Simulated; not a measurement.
# Rb2PtF6 (P-3m1): the host for defect calculations, part 3 of 3

Before any defect goes in: Rb2PtF6 (P-3m1) at rest, and how it screens a charge.

Plane-wave PAW DFPT, PBEsol; dielectric tensors, Born charges and zone-centre modes of the host; PAW set soft_1 (the session's first sound run).

So far. Step 2 (Dielectric tensors of the host): The principal values of the electronic dielectric tensor are 2.36, 2.49 and 2.49. The principal values of the static dielectric tensor are 6.36, 6.36 and 7.28.

## 5. Host on a dense mesh

This step: plane-wave PAW DFT, PBEsol; single point of the defect-free host, a test of the k-point sampling; PAW set soft_1.

System of this step: Rb2PtF6 (P-3m1). The structure is trigonal, space group P-3m1 (No. 164). The conventional cell has a = 5.948 Å, b = 5.948 Å, c = 4.812 Å, α = 90.00°, β = 90.00°, γ = 120.00°. Nearest to Rb lie 12 F at 2.99 to 3.02 Å. Nearest to Pt lie 6 F at 1.95 Å. F has 1 Pt at 1.95 Å and 4 Rb at 2.99 to 3.02 Å nearest. Farther neighbours and most contacts between anions are not listed.

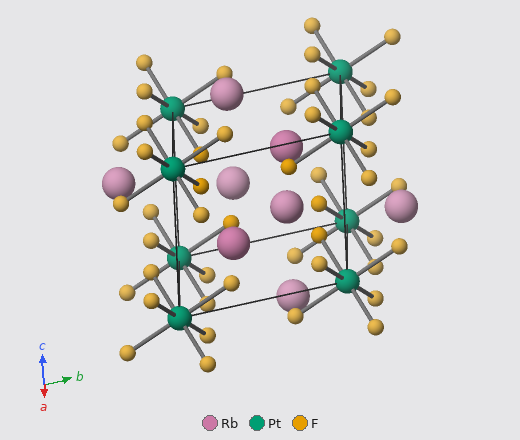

The cell of this step (rubidium pink, platinum teal, fluorine orange). Some periodic images of atoms are drawn too.

The input, dense/input.yaml:

```yaml
crystal:
  lattice:
    - [5.9478023096, -2.9e-08, 0.0]
    - [-2.9739011297, 5.1509479113, 0.0]
    - [0.0, 0.0, 4.81179522]
  atoms:
    - { symbol: Rb, position: [0.3333333333, 0.6666666667, 0.715129155] }
    - { symbol: Rb, position: [0.6666666667, 0.3333333333, 0.284870845] }
    - { symbol: Pt, position: [0.0, 0.0, 0.0] }
    - { symbol: F, position: [0.8410531738, 0.1589468262, 0.7808825964] }
    - { symbol: F, position: [0.8410531738, 0.6821063476, 0.7808825964] }
    - { symbol: F, position: [0.3178936524, 0.1589468262, 0.7808825964] }
    - { symbol: F, position: [0.1589468262, 0.8410531738, 0.2191174036] }
    - { symbol: F, position: [0.1589468262, 0.3178936524, 0.2191174036] }
    - { symbol: F, position: [0.6821063476, 0.8410531738, 0.2191174036] }
basis:
  ecutwfc: 420
  xc_grid: 2
hamiltonian:
  xc: pbesol
  pseudopotentials: { kind: paw, paw: { folder: soft_1 }, xc_functional: pbe }
kpoints:
  mp_grid: { grid: [6, 6, 6] }
scf:
  occupations: { method: fermi_dirac, width: 0.01 }
  max_iter: 100
  lower_state_search: "off"
checkpoint:
  write: "../dense.run"
  compress: false
  write_wavefunctions: false
  write_every: 100000
```

Started as:

```bash
dft run input.yaml --threads 8 --pin off --max-ram 17899MiB --backend cpu --events-out ev --progress --plain --runs-dir out
```

Numbers of over 12 decimals in the logs are rounded to 6 here.

The program printed:

```text
[...]
Crystal: 9 atoms, lattice volume = 147.418 Å³
Basis set: ecut = 420 eV, 2837 PW (Γ), exchange–correlation on 80×80×72 points (8 copies of the dense FFT grid, shifted against one another)
Bands: 48, of which v1, the nominal top of the filled ones, is band 39 counted from 1 (38 counted from 0)
Symmetry: 12 space group operations
[...]
k-points: 34 of 216
[...]
SCF iter   1: F=—  HF=-23632.287084 eV  |F-HF|=—  |Δ(HF+E_count)|=         —  Δρ=1.38e-1  dr2=2.18e1  ethr=3.10e-3  ⟨swp⟩=7.1  Hψ=6547  notcnv=0
[...]
SCF iter   3: F=—  HF=-23625.351921 eV  |F-HF|=—  |Δ(HF+E_count)|=    1.05e0  Δρ=2.51e-2  dr2=1.22e0  ethr=3.10e-3  ⟨swp⟩=3.0  Hψ=2784  notcnv=0  defer=93
automatic band count: iteration 3 solves 47 bands in place of 48: the levels show a gap, and the empty bands left out lie too high to hold charge; the band table lists the bands solved (type scf.n_extra_bands for more)
SCF iter   4: F=—  HF=-23624.948574 eV  |F-HF|=—  |Δ(HF+E_count)|=   4.03e-1  Δρ=1.11e-2  dr2=3.53e-1  ethr=1.57e-3  ⟨swp⟩=3.1  Hψ=3083  notcnv=0  defer=73
[...]
SCF iter   9: F=-23624.808392 eV  HF=-23624.808392 eV  |F-HF|=1.28e-7  |Δ(HF+E_count)|=   6.12e-6  Δρ=7.68e-6  dr2=9.28e-8  ethr=1.28e-10  ⟨swp⟩=2.0  Hψ=4633  notcnv=0
SCF 1 converged in 9 iterations: F = -23624.808392 eV  dr2 = 9.28e-8
[...]
SCF converged after 9 iterations
Free energy (F): -23624.808392 eV
[...]
Internal energy: -23624.808392 eV  (E = F + TS)
E sigma→0 (E₀):  -23624.808392 eV
Fermi energy:    5.594073 eV
[...]
```

Elapsed: 3.4 s, on 8 threads of Arm Neoverse N1, shared host; peak memory 0.69 GiB; 25 s of CPU time.

## 6. Defect free supercell at the zone centre

System of this step: Rb2PtF6 (P-3m1). It takes space group P-3m1 (No. 164, trigonal). The conventional cell has a = 5.948 Å, b = 5.948 Å, c = 4.812 Å, α = 90.00°, β = 90.00°, γ = 120.00°. Nearest to Rb lie 12 F at 2.99 to 3.02 Å. Pt has 6 F at 1.95 Å nearest. Nearest to F lie 1 Pt at 1.95 Å and 4 Rb at 2.99 to 3.02 Å. Nearest to F lie 1 Pt at 1.95 Å and 4 Rb at 2.99 to 3.02 Å. Farther neighbours and most contacts between anions are not listed.

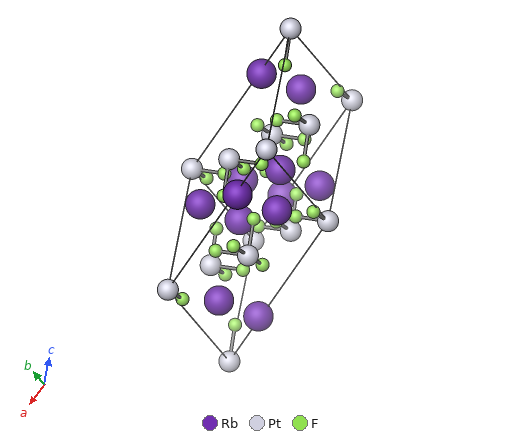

The cell of this step (rubidium purple, platinum light grey, fluorine green). Bonds to atoms that aren't drawn are left out. Some periodic images of atoms are drawn too.

The input, pristine.sampling_gamma/input.yaml:

```yaml
crystal:
  lattice:
    - [-8.9217034394, 5.1509479403, 4.81179522]
    - [8.9217034394, -5.1509479403, 4.81179522]
    - [2.9739011799, 5.1509478824, -4.81179522]
  atoms:
    - { symbol: Rb, position: [0.1908979108, 0.0242312441, 0.5] }
    - { symbol: Rb, position: [0.1908979108, 0.5242312441, 0.0] }
    - { symbol: Rb, position: [0.6908979108, 0.0242312441, 0.0] }
    - { symbol: Rb, position: [0.6908979108, 0.5242312441, 0.5] }
    - { symbol: Rb, position: [0.3091020892, 0.4757687559, 0.5] }
    - { symbol: Rb, position: [0.3091020892, 0.9757687559, 0.0] }
    - { symbol: Rb, position: [0.8091020892, 0.4757687559, 0.0] }
    - { symbol: Rb, position: [0.8091020892, 0.9757687559, 0.5] }
    - { symbol: Pt, position: [0.0, 0.0, 0.0] }
    - { symbol: Pt, position: [0.0, 0.5, 0.5] }
    - { symbol: Pt, position: [0.5, 0.0, 0.5] }
    - { symbol: Pt, position: [0.5, 0.5, 0.0] }
    - { symbol: F, position: [0.4699147113, 0.3109678851, 0.0] }
    - { symbol: F, position: [0.4699147113, 0.8109678851, 0.5] }
    - { symbol: F, position: [0.9699147113, 0.3109678851, 0.5] }
    - { symbol: F, position: [0.9699147113, 0.8109678851, 0.0] }
    - { symbol: F, position: [0.231494472, 0.3109678851, 0.7615797607] }
    - { symbol: F, position: [0.231494472, 0.8109678851, 0.2615797607] }
    - { symbol: F, position: [0.731494472, 0.3109678851, 0.2615797607] }
    - { symbol: F, position: [0.731494472, 0.8109678851, 0.7615797607] }
    - { symbol: F, position: [0.4699147113, 0.0493881244, 0.7384202393] }
    - { symbol: F, position: [0.4699147113, 0.5493881244, 0.2384202393] }
    - { symbol: F, position: [0.9699147113, 0.0493881244, 0.2384202393] }
    - { symbol: F, position: [0.9699147113, 0.5493881244, 0.7384202393] }
    - { symbol: F, position: [0.0300852887, 0.1890321149, 0.0] }
    - { symbol: F, position: [0.0300852887, 0.6890321149, 0.5] }
    - { symbol: F, position: [0.5300852887, 0.1890321149, 0.5] }
    - { symbol: F, position: [0.5300852887, 0.6890321149, 0.0] }
    - { symbol: F, position: [0.268505528, 0.1890321149, 0.2384202393] }
    - { symbol: F, position: [0.268505528, 0.6890321149, 0.7384202393] }
    - { symbol: F, position: [0.768505528, 0.1890321149, 0.7384202393] }
    - { symbol: F, position: [0.768505528, 0.6890321149, 0.2384202393] }
    - { symbol: F, position: [0.0300852887, 0.4506118756, 0.2615797607] }
    - { symbol: F, position: [0.0300852887, 0.9506118756, 0.7615797607] }
    - { symbol: F, position: [0.5300852887, 0.4506118756, 0.7615797607] }
    - { symbol: F, position: [0.5300852887, 0.9506118756, 0.2615797607] }
basis:
  ecutwfc: 420
  xc_grid: 2
hamiltonian:
  xc: pbesol
  pseudopotentials: { kind: paw, paw: { folder: soft_1 }, xc_functional: pbe }
kpoints:
  mp_grid: { grid: [1, 1, 1] }
scf:
  occupations: { method: fermi_dirac, width: 0.01 }
  max_iter: 100
  lower_state_search: "off"
checkpoint:
  write: "../pristine.sampling_gamma.run"
  compress: false
  write_wavefunctions: false
  write_every: 100000
```

The program printed:

```text
[...]
Crystal: 36 atoms, lattice volume = 589.672 Å³
Basis set: ecut = 420 eV, 11481 PW (Γ), exchange–correlation on 160×160×108 points (8 copies of the dense FFT grid, shifted against one another)
Bands: 192, of which v1, the nominal top of the filled ones, is band 156 counted from 1 (155 counted from 0)
Symmetry: 16 space group operations
[...]
k-points: 1
[...]
SCF iter   1: F=—  HF=-94528.958267 eV  |F-HF|=—  |Δ(HF+E_count)|=         —  Δρ=1.38e-1  dr2=8.70e1  ethr=3.10e-3  ⟨swp⟩=6.0  Hψ=738  notcnv=0  defer=8
[...]
SCF iter  11: F=-94499.173894 eV  HF=-94499.173894 eV  |F-HF|=1.47e-8  |Δ(HF+E_count)|=   7.52e-7  Δρ=3.45e-6  dr2=5.96e-8  ethr=3.21e-11  ⟨swp⟩=1.0  Hψ=456  notcnv=0
SCF 1 converged in 11 iterations: F = -94499.173894 eV  dr2 = 5.96e-8
[...]
SCF converged after 11 iterations
Free energy (F): -94499.173894 eV
[...]
Internal energy: -94499.173894 eV  (E = F + TS)
E sigma→0 (E₀):  -94499.173894 eV
Fermi energy:    5.597801 eV
[...]
```

Wall time 3 s (8 threads); peak memory 0.77 GiB.

## 7. Outcome

- electronic dielectric constant: principal values (2.36, 2.49, 2.49)
- static dielectric constant: principal values (6.36, 6.36, 7.28)
- gap on the k-mesh of the response run (PBEsol): 2.71 eV
- supercell relaxed in its symmetry less the displaced and relaxed one: 0.000 eV
- energy an atom at the zone centre alone less that on the dense mesh: 0.002 eV

In words: Step 4: The energy fell by 0.662 eV from the randomly displaced start; against the sites as typed, F26 ends farthest off, by 0.01 Å, once the mean shift is taken out. The displaced cell ends within 0.01 eV of the symmetric one relaxed in its symmetry, so no lower structure shows in this supercell. The k-mesh can miss the band edges, so this gap is an upper bound at this level. All at zero temperature.

[Logs are printed without paths, hosts, clocks, repeated set-up lines and the standing remarks that a program may print on its own settings, such as how far it seeks lower states.]

[Hosts, paths, dates, database ids (printed as entryN), source tags and the programs' standing remarks are cut or masked in the printed files.]

[Runs of the host that timed out are not shown.]

[For some hosts the program warned that the k-mesh of the response run may be too coarse for force constants and the static dielectric constant; such warnings are not always shown.]
